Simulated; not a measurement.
# LiAsH (quartet): PBE, BLYP, r2SCAN, B97M-V, PBE0, B3LYP over vertical spin and charge gaps, def2-QZVPP

How well do these functionals follow the top wave-function level for LiAsH (quartet) over vertical spin and charge gaps?

Program: an electronic-structure code, Gaussian basis. Level of theory: def2-QZVPP, all electrons in the functionals. These are calculated values, not measurements.

The runs, in order: PBE, BLYP, r2SCAN, B97M-V, PBE0, B3LYP, at charge 0, quartet; charge 0, doublet; charge 0, sextet; charge 1, triplet; charge 1, quintet.

10 further runs of the same task are left out: 10 set aside as unsound or not needed.

### 1 The system

The geometry is a PBE0/def2-TZVP stationary point (not a proven minimum). No spin-orbit coupling is included. The filled d shell of As may be among the frozen orbitals whatever the setting's name suggests; the logs give the count.

3 atoms, charge 0, spin multiplicity 4.

Atoms are counted from 1 here; the program's logs count them from 0.

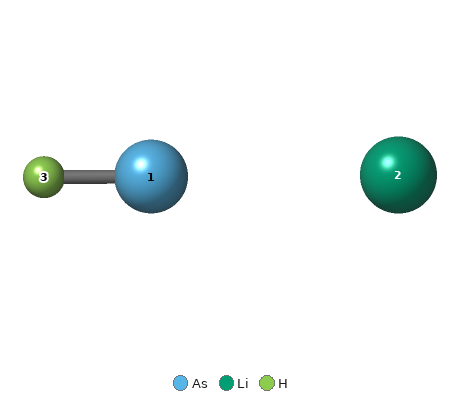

The geometry (arsenic blue, lithium teal, hydrogen green); atoms are numbered from 1 in the order of the file.

No dispersion term is added; B97M-V holds VV10 nonlocal correlation. B3LYP takes the VWN-RPA correlation.

The geometry shown and the zero of energy belong to the point charge 0, quartet. The yardstick, RCCSD(T), and other wave-function levels (R restricted, U unrestricted, valence and pair active spaces) come from earlier runs.

### 2 PBE, charge 0, quartet

in.yaml reads:

```yaml
crystal:
  periodic: [false, false, false]
  atoms:
    - {symbol: As, position_ang: [0.000000, 0.000000, 0.670533]}
    - {symbol: Li, position_ang: [0.000000, 0.000000, -2.880267]}
    - {symbol: H, position_ang: [0.000000, 0.000000, 2.209733]}
basis:
  gaussian: {orbitals: "def2-QZVPP.json"}
magnetization: {spin_polarized: true, initial_magnetization: 3}
hamiltonian: {xc: {name: PBE}}
output: {orbitals: {seedname: orbitals}}
```

The run is started by

```console
$ dft run in.yaml --threads 1 --pin off --events-out ev --progress --plain --max-ram 2393MiB
```

Standard output, cut to the lines that bear on the results:

```text
Functional definition: PBE
  name "PBE"
  cite "Perdew, Burke & Ernzerhof, Phys. Rev. Lett. 77, 3865 (1996) doi:10.1103/PhysRevLett.77.3865"
  parent pbe
[...]
720 factors; their error is unknown
[...]
mean field -61051.30299605 eV, -2243.5940030453 hartree, gradient 2.0e-5 eV, S^2 3.753690; 0 other end points of the search recorded, 0 dependent functions left out
reference -61051.30304845 eV, -2243.5940049709 hartree; 20, 17 occupied and 134, 137 virtual orbitals, 720 factors
Total energy: -61051.30304845 eV, -2243.5940049709 hartree
```

It took 3.9 s on 1 thread of Arm Neoverse V2, shared host.

From the report: ⟨S²⟩ of the determinant 3.754 (pure quartet: 3.75).

### 3 PBE, charge 0, doublet

Edit in.yaml of step 2 so:

```diff
@@ -8,3 +8,3 @@
   gaussian: {orbitals: "def2-QZVPP.json"}
-magnetization: {spin_polarized: true, initial_magnetization: 3}
+magnetization: {spin_polarized: true, initial_magnetization: 1}
 hamiltonian: {xc: {name: PBE}}
```

Same command.

Standard output, cut to the lines that bear on the results:

```text
Functional definition: PBE
  name "PBE"
  cite "Perdew, Burke & Ernzerhof, Phys. Rev. Lett. 77, 3865 (1996) doi:10.1103/PhysRevLett.77.3865"
  parent pbe
[...]
720 factors; their error is unknown
[...]
mean field -61051.48840192 eV, -2243.6008165853 hartree, gradient 2.2e-5 eV, S^2 1.373842; 20 other end points of the search recorded, 0 dependent functions left out
reference -61051.48844995 eV, -2243.6008183505 hartree; 19, 18 occupied and 135, 136 virtual orbitals, 720 factors
Total energy: -61051.48844995 eV, -2243.6008183505 hartree
```

Run time: 43 s. Hardware: 1 thread of Arm Neoverse V2, shared host; peak memory 0.29 GiB.

From the report: ⟨S²⟩ of the determinant 1.374 (pure doublet: 0.75). The determinant is far from a pure spin state, so its energy mixes those of several spin states (harmless only where they are near-degenerate, as at dissociation).

From charge 0, quartet: -0.185 eV.

### 4 PBE, charge 0, sextet

Edit in.yaml of step 3 so:

```diff
@@ -8,3 +8,3 @@
   gaussian: {orbitals: "def2-QZVPP.json"}
-magnetization: {spin_polarized: true, initial_magnetization: 1}
+magnetization: {spin_polarized: true, initial_magnetization: 5}
 hamiltonian: {xc: {name: PBE}}
```

The command is unchanged.

Standard output, cut to the lines that bear on the results:

```text
Functional definition: PBE
  name "PBE"
  cite "Perdew, Burke & Ernzerhof, Phys. Rev. Lett. 77, 3865 (1996) doi:10.1103/PhysRevLett.77.3865"
  parent pbe
[...]
720 factors; their error is unknown
[...]
mean field -61044.98826032 eV, -2243.3619407876 hartree, gradient 5.7e-6 eV, S^2 8.751484; 4 other end points of the search recorded, 0 dependent functions left out
reference -61044.98831163 eV, -2243.3619426734 hartree; 21, 16 occupied and 133, 138 virtual orbitals, 720 factors
Total energy: -61044.98831163 eV, -2243.3619426734 hartree
```

Wall time 12 s (1 thread of Arm Neoverse V2, shared host); peak memory 0.27 GiB.

From the report: ⟨S²⟩ of the determinant 8.751 (pure sextet: 8.75).

From charge 0, quartet: +6.315 eV.

### 5 PBE, charge 1, triplet

Edit in.yaml of step 4 so:

```diff
@@ -8,3 +8,4 @@
   gaussian: {orbitals: "def2-QZVPP.json"}
-magnetization: {spin_polarized: true, initial_magnetization: 5}
+total_charge: 1
+magnetization: {spin_polarized: true, initial_magnetization: 2}
 hamiltonian: {xc: {name: PBE}}
```

Launched as before.

Standard output, cut to the lines that bear on the results:

```text
Functional definition: PBE
  name "PBE"
  cite "Perdew, Burke & Ernzerhof, Phys. Rev. Lett. 77, 3865 (1996) doi:10.1103/PhysRevLett.77.3865"
  parent pbe
[...]
720 factors; their error is unknown
[...]
mean field -61045.94620762 eV, -2243.3971447016 hartree, gradient 3.9e-6 eV, S^2 2.005301; 0 other end points of the search recorded, 0 dependent functions left out
reference -61045.94625160 eV, -2243.3971463177 hartree; 19, 17 occupied and 135, 137 virtual orbitals, 720 factors
Total energy: -61045.94625160 eV, -2243.3971463177 hartree
```

Wall time 3.6 s (1 thread of Arm Neoverse V2, shared host).

From the report: ⟨S²⟩ of the determinant 2.005 (pure triplet: 2.00).

From charge 0, quartet: +5.357 eV.

### 6 PBE, charge 1, quintet

Edit in.yaml of step 5 so:

```diff
@@ -9,3 +9,3 @@
 total_charge: 1
-magnetization: {spin_polarized: true, initial_magnetization: 2}
+magnetization: {spin_polarized: true, initial_magnetization: 4}
 hamiltonian: {xc: {name: PBE}}
```

Launched as before.

Standard output, cut to the lines that bear on the results:

```text
Functional definition: PBE
  name "PBE"
  cite "Perdew, Burke & Ernzerhof, Phys. Rev. Lett. 77, 3865 (1996) doi:10.1103/PhysRevLett.77.3865"
  parent pbe
[...]
720 factors; their error is unknown
[...]
mean field -61040.81723113 eV, -2243.2086582920 hartree, gradient 1.7e-5 eV, S^2 6.001743; 0 other end points of the search recorded, 0 dependent functions left out
reference -61040.81729901 eV, -2243.2086607866 hartree; 20, 16 occupied and 134, 138 virtual orbitals, 720 factors
Total energy: -61040.81729901 eV, -2243.2086607866 hartree
```

It took 4 s on 1 thread of Arm Neoverse V2, shared host.

From the report: ⟨S²⟩ of the determinant 6.002 (pure quintet: 6.00).

From charge 0, quartet: +10.486 eV.

### 7 BLYP, charge 0, quartet

Edit in.yaml of step 6 so:

```diff
@@ -8,5 +8,3 @@
   gaussian: {orbitals: "def2-QZVPP.json"}
-total_charge: 1
-magnetization: {spin_polarized: true, initial_magnetization: 4}
-hamiltonian: {xc: {name: PBE}}
-output: {orbitals: {seedname: orbitals}}
+magnetization: {spin_polarized: true, initial_magnetization: 3}
+hamiltonian: {xc: {name: BLYP}}
```

Launched as before.

Standard output, cut to the lines that bear on the results:

```text
Functional definition: BLYP
  name "BLYP"
  cite "Becke, Phys. Rev. A 38, 3098 (1988) doi:10.1103/PhysRevA.38.3098"
  cite "Lee, Yang & Parr, Phys. Rev. B 37, 785 (1988) doi:10.1103/PhysRevB.37.785"
[...]
720 factors; their error is unknown
[...]
mean field -61062.40035236 eV, -2244.0018233675 hartree, gradient 1.8e-5 eV, S^2 3.752396; 0 other end points of the search recorded, 0 dependent functions left out
reference -61062.40066451 eV, -2244.0018348390 hartree; 20, 17 occupied and 134, 137 virtual orbitals, 720 factors
Total energy: -61062.40066451 eV, -2244.0018348390 hartree
```

Wall time 4.8 s (1 thread of Arm Neoverse V2, shared host).

From the report: ⟨S²⟩ of the determinant 3.752 (pure quartet: 3.75).

### 8 BLYP, charge 0, doublet

Edit in.yaml of step 7 so:

```diff
@@ -8,3 +8,3 @@
   gaussian: {orbitals: "def2-QZVPP.json"}
-magnetization: {spin_polarized: true, initial_magnetization: 3}
+magnetization: {spin_polarized: true, initial_magnetization: 1}
 hamiltonian: {xc: {name: BLYP}}
```

The command is unchanged.

Standard output, cut to the lines that bear on the results:

```text
Functional definition: BLYP
  name "BLYP"
  cite "Becke, Phys. Rev. A 38, 3098 (1988) doi:10.1103/PhysRevA.38.3098"
  cite "Lee, Yang & Parr, Phys. Rev. B 37, 785 (1988) doi:10.1103/PhysRevB.37.785"
[...]
720 factors; their error is unknown
[...]
mean field -61062.68556928 eV, -2244.0123048960 hartree, gradient 7.3e-6 eV, S^2 1.346377; 20 other end points of the search recorded, 0 dependent functions left out
reference -61062.68586731 eV, -2244.0123158484 hartree; 19, 18 occupied and 135, 136 virtual orbitals, 720 factors
Total energy: -61062.68586731 eV, -2244.0123158484 hartree
```

Wall time 47 s (1 thread of Arm Neoverse V2, shared host); peak memory 0.31 GiB.

From the report: ⟨S²⟩ of the determinant 1.346 (pure doublet: 0.75). The determinant is far from a pure spin state, so its energy mixes those of several spin states (harmless only where they are near-degenerate, as at dissociation).

From charge 0, quartet: -0.285 eV.

### 9 BLYP, charge 0, sextet

Edit in.yaml of step 8 so:

```diff
@@ -8,3 +8,3 @@
   gaussian: {orbitals: "def2-QZVPP.json"}
-magnetization: {spin_polarized: true, initial_magnetization: 1}
+magnetization: {spin_polarized: true, initial_magnetization: 5}
 hamiltonian: {xc: {name: BLYP}}
```

Launched as before.

Standard output, cut to the lines that bear on the results:

```text
Functional definition: BLYP
  name "BLYP"
  cite "Becke, Phys. Rev. A 38, 3098 (1988) doi:10.1103/PhysRevA.38.3098"
  cite "Lee, Yang & Parr, Phys. Rev. B 37, 785 (1988) doi:10.1103/PhysRevB.37.785"
[...]
720 factors; their error is unknown
[...]
mean field -61055.83582183 eV, -2243.7605813202 hartree, gradient 5.3e-5 eV, S^2 8.751302; 4 other end points of the search recorded, 0 dependent functions left out
reference -61055.83614272 eV, -2243.7605931130 hartree; 21, 16 occupied and 133, 138 virtual orbitals, 720 factors
Total energy: -61055.83614272 eV, -2243.7605931130 hartree
```

It took 12 s on 1 thread of Arm Neoverse V2, shared host; peak memory 0.27 GiB.

From the report: ⟨S²⟩ of the determinant 8.751 (pure sextet: 8.75).

From charge 0, quartet: +6.565 eV.

### 10 BLYP, charge 1, triplet

Edit in.yaml of step 9 so:

```diff
@@ -8,3 +8,4 @@
   gaussian: {orbitals: "def2-QZVPP.json"}
-magnetization: {spin_polarized: true, initial_magnetization: 5}
+total_charge: 1
+magnetization: {spin_polarized: true, initial_magnetization: 2}
 hamiltonian: {xc: {name: BLYP}}
```

Same command.

Standard output, cut to the lines that bear on the results:

```text
Functional definition: BLYP
  name "BLYP"
  cite "Becke, Phys. Rev. A 38, 3098 (1988) doi:10.1103/PhysRevA.38.3098"
  cite "Lee, Yang & Parr, Phys. Rev. B 37, 785 (1988) doi:10.1103/PhysRevB.37.785"
[...]
720 factors; their error is unknown
[...]
mean field -61057.14286871 eV, -2243.8086144074 hartree, gradient 6.4e-5 eV, S^2 2.003626; 0 other end points of the search recorded, 0 dependent functions left out
reference -61057.14315437 eV, -2243.8086249050 hartree; 19, 17 occupied and 135, 137 virtual orbitals, 720 factors
Total energy: -61057.14315437 eV, -2243.8086249050 hartree
```

Run time: 3.9 s. Hardware: 1 thread of Arm Neoverse V2, shared host.

From the report: ⟨S²⟩ of the determinant 2.004 (pure triplet: 2.00).

From charge 0, quartet: +5.258 eV.

### 11 BLYP, charge 1, quintet

Edit in.yaml of step 10 so:

```diff
@@ -9,3 +9,3 @@
 total_charge: 1
-magnetization: {spin_polarized: true, initial_magnetization: 2}
+magnetization: {spin_polarized: true, initial_magnetization: 4}
 hamiltonian: {xc: {name: BLYP}}
```

Same command.

Standard output, cut to the lines that bear on the results:

```text
Functional definition: BLYP
  name "BLYP"
  cite "Becke, Phys. Rev. A 38, 3098 (1988) doi:10.1103/PhysRevA.38.3098"
  cite "Lee, Yang & Parr, Phys. Rev. B 37, 785 (1988) doi:10.1103/PhysRevB.37.785"
[...]
720 factors; their error is unknown
[...]
mean field -61051.83474504 eV, -2243.6135444604 hartree, gradient 5.7e-5 eV, S^2 6.001483; 0 other end points of the search recorded, 0 dependent functions left out
reference -61051.83509287 eV, -2243.6135572428 hartree; 20, 16 occupied and 134, 138 virtual orbitals, 720 factors
Total energy: -61051.83509287 eV, -2243.6135572428 hartree
```

Run time: 4.4 s. Hardware: 1 thread of Arm Neoverse V2, shared host.

From the report: ⟨S²⟩ of the determinant 6.001 (pure quintet: 6.00).

From charge 0, quartet: +10.566 eV.

### 12 r2SCAN, charge 0, quartet

Edit in.yaml of step 11 so:

```diff
@@ -8,4 +8,3 @@
   gaussian: {orbitals: "def2-QZVPP.json"}
-total_charge: 1
-magnetization: {spin_polarized: true, initial_magnetization: 4}
-hamiltonian: {xc: {name: BLYP}}
+magnetization: {spin_polarized: true, initial_magnetization: 3}
+hamiltonian: {xc: {name: r2SCAN}}
```

The command is unchanged.

Standard output, cut to the lines that bear on the results:

```text
Functional definition: r2SCAN
  name "r2SCAN"
  cite "Furness, Kaplan, Ning, Perdew & Sun, J. Phys. Chem. Lett. 11, 8208 (2020) doi:10.1021/acs.jpclett.0c02405"
  cite "Furness, Kaplan, Ning, Perdew & Sun, J. Phys. Chem. Lett. 11, 9248 (2020) doi:10.1021/acs.jpclett.0c03077"
  parent r2scan
[...]
720 factors; their error is unknown
[...]
mean field -61060.70821450 eV, -2243.9396384482 hartree, gradient 4.8e-5 eV, S^2 3.757863; 0 other end points of the search recorded, 0 dependent functions left out
reference -61060.70824578 eV, -2243.9396395979 hartree; 20, 17 occupied and 134, 137 virtual orbitals, 720 factors
Total energy: -61060.70824578 eV, -2243.9396395979 hartree
```

It took 10 s on 1 thread of Arm Neoverse V2, shared host.

From the report: ⟨S²⟩ of the determinant 3.758 (pure quartet: 3.75).

### 13 r2SCAN, charge 0, doublet

Edit in.yaml of step 12 so:

```diff
@@ -8,3 +8,3 @@
   gaussian: {orbitals: "def2-QZVPP.json"}
-magnetization: {spin_polarized: true, initial_magnetization: 3}
+magnetization: {spin_polarized: true, initial_magnetization: 1}
 hamiltonian: {xc: {name: r2SCAN}}
```

The command is unchanged.

Standard output, cut to the lines that bear on the results:

```text
Functional definition: r2SCAN
  name "r2SCAN"
  cite "Furness, Kaplan, Ning, Perdew & Sun, J. Phys. Chem. Lett. 11, 8208 (2020) doi:10.1021/acs.jpclett.0c02405"
  cite "Furness, Kaplan, Ning, Perdew & Sun, J. Phys. Chem. Lett. 11, 9248 (2020) doi:10.1021/acs.jpclett.0c03077"
  parent r2scan
[...]
720 factors; their error is unknown
[...]
mean field -61060.83370563 eV, -2243.9442501622 hartree, gradient 2.0e-5 eV, S^2 1.372637; 17 other end points of the search recorded, 0 dependent functions left out
reference -61060.83373830 eV, -2243.9442513630 hartree; 19, 18 occupied and 135, 136 virtual orbitals, 720 factors
Total energy: -61060.83373830 eV, -2243.9442513630 hartree
```

It took 99 s on 1 thread of Arm Neoverse V2, shared host; peak memory 0.36 GiB.

From the report: ⟨S²⟩ of the determinant 1.373 (pure doublet: 0.75). The determinant is far from a pure spin state, so its energy mixes those of several spin states (harmless only where they are near-degenerate, as at dissociation).

From charge 0, quartet: -0.125 eV.

### 14 r2SCAN, charge 0, sextet

Edit in.yaml of step 13 so:

```diff
@@ -8,3 +8,3 @@
   gaussian: {orbitals: "def2-QZVPP.json"}
-magnetization: {spin_polarized: true, initial_magnetization: 1}
+magnetization: {spin_polarized: true, initial_magnetization: 5}
 hamiltonian: {xc: {name: r2SCAN}}
```

The command is unchanged.

Standard output, cut to the lines that bear on the results:

```text
Functional definition: r2SCAN
  name "r2SCAN"
  cite "Furness, Kaplan, Ning, Perdew & Sun, J. Phys. Chem. Lett. 11, 8208 (2020) doi:10.1021/acs.jpclett.0c02405"
  cite "Furness, Kaplan, Ning, Perdew & Sun, J. Phys. Chem. Lett. 11, 9248 (2020) doi:10.1021/acs.jpclett.0c03077"
  parent r2scan
[...]
720 factors; their error is unknown
[...]
mean field -61054.41929276 eV, -2243.7085248372 hartree, gradient 9.0e-5 eV, S^2 8.752706; 3 other end points of the search recorded, 0 dependent functions left out
reference -61054.41932783 eV, -2243.7085261261 hartree; 21, 16 occupied and 133, 138 virtual orbitals, 720 factors
Total energy: -61054.41932783 eV, -2243.7085261261 hartree
```

Wall time 20 s (1 thread of Arm Neoverse V2, shared host); peak memory 0.29 GiB.

From the report: ⟨S²⟩ of the determinant 8.753 (pure sextet: 8.75).

From charge 0, quartet: +6.289 eV.

### 15 r2SCAN, charge 1, triplet

Edit in.yaml of step 14 so:

```diff
@@ -8,3 +8,4 @@
   gaussian: {orbitals: "def2-QZVPP.json"}
-magnetization: {spin_polarized: true, initial_magnetization: 5}
+total_charge: 1
+magnetization: {spin_polarized: true, initial_magnetization: 2}
 hamiltonian: {xc: {name: r2SCAN}}
```

Same command.

Standard output, cut to the lines that bear on the results:

```text
Functional definition: r2SCAN
  name "r2SCAN"
  cite "Furness, Kaplan, Ning, Perdew & Sun, J. Phys. Chem. Lett. 11, 8208 (2020) doi:10.1021/acs.jpclett.0c02405"
  cite "Furness, Kaplan, Ning, Perdew & Sun, J. Phys. Chem. Lett. 11, 9248 (2020) doi:10.1021/acs.jpclett.0c03077"
  parent r2scan
[...]
720 factors; their error is unknown
[...]
mean field -61055.52549996 eV, -2243.7491772020 hartree, gradient 8.5e-5 eV, S^2 2.010411; 0 other end points of the search recorded, 0 dependent functions left out
reference -61055.52551560 eV, -2243.7491777768 hartree; 19, 17 occupied and 135, 137 virtual orbitals, 720 factors
Total energy: -61055.52551560 eV, -2243.7491777768 hartree
```

Run time: 8.5 s. Hardware: 1 thread of Arm Neoverse V2, shared host.

From the report: ⟨S²⟩ of the determinant 2.010 (pure triplet: 2.00).

From charge 0, quartet: +5.183 eV.

### 16 r2SCAN, charge 1, quintet

Edit in.yaml of step 15 so:

```diff
@@ -9,3 +9,3 @@
 total_charge: 1
-magnetization: {spin_polarized: true, initial_magnetization: 2}
+magnetization: {spin_polarized: true, initial_magnetization: 4}
 hamiltonian: {xc: {name: r2SCAN}}
```

Launched as before.

Standard output, cut to the lines that bear on the results:

```text
Functional definition: r2SCAN
  name "r2SCAN"
  cite "Furness, Kaplan, Ning, Perdew & Sun, J. Phys. Chem. Lett. 11, 8208 (2020) doi:10.1021/acs.jpclett.0c02405"
  cite "Furness, Kaplan, Ning, Perdew & Sun, J. Phys. Chem. Lett. 11, 9248 (2020) doi:10.1021/acs.jpclett.0c03077"
  parent r2scan
[...]
720 factors; their error is unknown
[...]
mean field -61050.28978377 eV, -2243.5567681810 hartree, gradient 4.9e-5 eV, S^2 6.003404; 0 other end points of the search recorded, 0 dependent functions left out
reference -61050.28981336 eV, -2243.5567692681 hartree; 20, 16 occupied and 134, 138 virtual orbitals, 720 factors
Total energy: -61050.28981336 eV, -2243.5567692681 hartree
```

It took 9 s on 1 thread of Arm Neoverse V2, shared host.

From the report: ⟨S²⟩ of the determinant 6.003 (pure quintet: 6.00).

From charge 0, quartet: +10.418 eV.

### 17 B97M-V, charge 0, quartet

Edit in.yaml of step 16 so:

```diff
@@ -8,4 +8,3 @@
   gaussian: {orbitals: "def2-QZVPP.json"}
-total_charge: 1
-magnetization: {spin_polarized: true, initial_magnetization: 4}
-hamiltonian: {xc: {name: r2SCAN}}
+magnetization: {spin_polarized: true, initial_magnetization: 3}
+hamiltonian: {xc: {name: B97M-V}}
```

The command is unchanged.

Standard output, cut to the lines that bear on the results:

```text
Functional definition: B97M-V
  name "B97M-V"
  cite "Mardirossian & Head-Gordon, J. Chem. Phys. 142, 074111 (2015) doi:10.1063/1.4907719"
  cite "Becke, J. Chem. Phys. 107, 8554 (1997) doi:10.1063/1.475007"
  cite "Vydrov & Van Voorhis, J. Chem. Phys. 133, 244103 (2010) doi:10.1063/1.3521275"
  # Of w^i u^j: cxij and so on, Table III.
[...]
  gx(w, u) = cx00 + cx01*u + cx02*u^2 + (cx10 + cx11*u)*w
[...]
  gos(w, u) = cos00 + cos01*u + cos03*u^3 + cos10*w + cos32*w^3*u^2
[...]
      + integral(e_c_pw_mod_opposite_spin*gos(b97_w_opposite, b97_u_opposite)) + vv10(b, c)
720 factors; their error is unknown
[...]
mean field -61050.38648834 eV, -2243.5603220082 hartree, gradient 5.7e-5 eV, S^2 3.755846; 0 other end points of the search recorded, 0 dependent functions left out
reference -61050.38656057 eV, -2243.5603246627 hartree; 20, 17 occupied and 134, 137 virtual orbitals, 720 factors
Total energy: -61050.38656057 eV, -2243.5603246627 hartree
```

It took 17 s on 1 thread of Arm Neoverse V2, shared host; peak memory 0.32 GiB.

From the report: ⟨S²⟩ of the determinant 3.756 (pure quartet: 3.75).

### 18 B97M-V, charge 0, doublet

Edit in.yaml of step 17 so:

```diff
@@ -8,3 +8,3 @@
   gaussian: {orbitals: "def2-QZVPP.json"}
-magnetization: {spin_polarized: true, initial_magnetization: 3}
+magnetization: {spin_polarized: true, initial_magnetization: 1}
 hamiltonian: {xc: {name: B97M-V}}
```

Launched as before.

Standard output, cut to the lines that bear on the results:

```text
Functional definition: B97M-V
  name "B97M-V"
  cite "Mardirossian & Head-Gordon, J. Chem. Phys. 142, 074111 (2015) doi:10.1063/1.4907719"
  cite "Becke, J. Chem. Phys. 107, 8554 (1997) doi:10.1063/1.475007"
  cite "Vydrov & Van Voorhis, J. Chem. Phys. 133, 244103 (2010) doi:10.1063/1.3521275"
  # Of w^i u^j: cxij and so on, Table III.
[...]
  gx(w, u) = cx00 + cx01*u + cx02*u^2 + (cx10 + cx11*u)*w
[...]
  gos(w, u) = cos00 + cos01*u + cos03*u^3 + cos10*w + cos32*w^3*u^2
[...]
      + integral(e_c_pw_mod_opposite_spin*gos(b97_w_opposite, b97_u_opposite)) + vv10(b, c)
720 factors; their error is unknown
[...]
mean field -61050.58217582 eV, -2243.5675133904 hartree, gradient 2.8e-5 eV, S^2 1.346807; 18 other end points of the search recorded, 0 dependent functions left out
reference -61050.58224479 eV, -2243.5675159253 hartree; 19, 18 occupied and 135, 136 virtual orbitals, 720 factors
Total energy: -61050.58224479 eV, -2243.5675159253 hartree
```

It took 3 min on 1 thread of Arm Neoverse V2, shared host; peak memory 0.44 GiB.

From the report: ⟨S²⟩ of the determinant 1.347 (pure doublet: 0.75). The determinant is far from a pure spin state, so its energy mixes those of several spin states (harmless only where they are near-degenerate, as at dissociation).

From charge 0, quartet: -0.196 eV.

[end of part 1 of 2]
